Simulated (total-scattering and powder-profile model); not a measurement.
# How small crystallites broaden the lines of TiCl₃

TiCl₃ (space group P6₃/mcm, No. 193), with a = 6.270 Å and c = 5.820 Å. The lines were simulated for Cu Kα₁ and Kα₂ radiation with everything equal but the crystallites: large ones, ones of 30 nm and 12 nm, and ones with a microstrain of 0.2 %. The left panel shows the shape that the simulation gives one line, without its neighbours; the right one shows the widths of all lines. All widths are those of the Kα₁ line alone; the Kα₂ line beside it widens the peak that is measured.

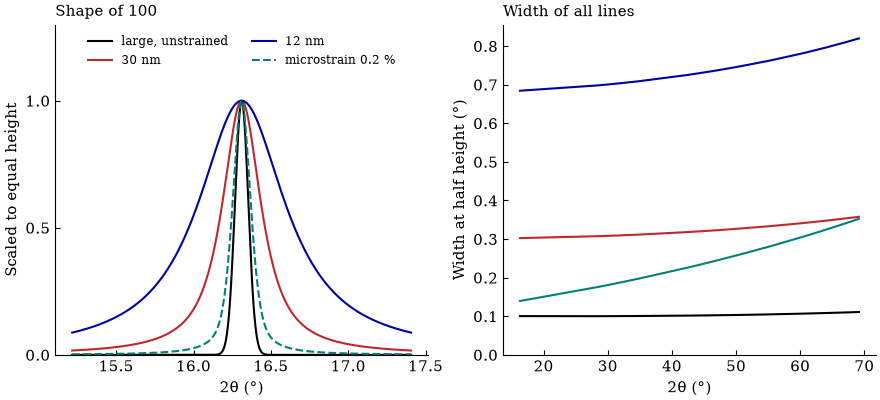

(100) at 16.3° is 0.100° wide for large, unstrained crystallites, which is the instrument's share, and 0.684° for crystallites of 12 nm. Scherrer's formula D = 0.9λ/(β cos θ), with the difference of 0.584° as β, gives 13.7 nm against the 12 nm put in; the two widths don't simply add, since the instrument's part is Gaussian and that of the size Lorentzian. Microstrain, a spread of the lattice constants, broadens lines by 4ε tan θ and so acts most at high angles (0.140° to 0.353° wide over this range at 0.2 %), while the size broadens them by 1/cos θ, nearly evenly at low angles. That difference tells the two apart.
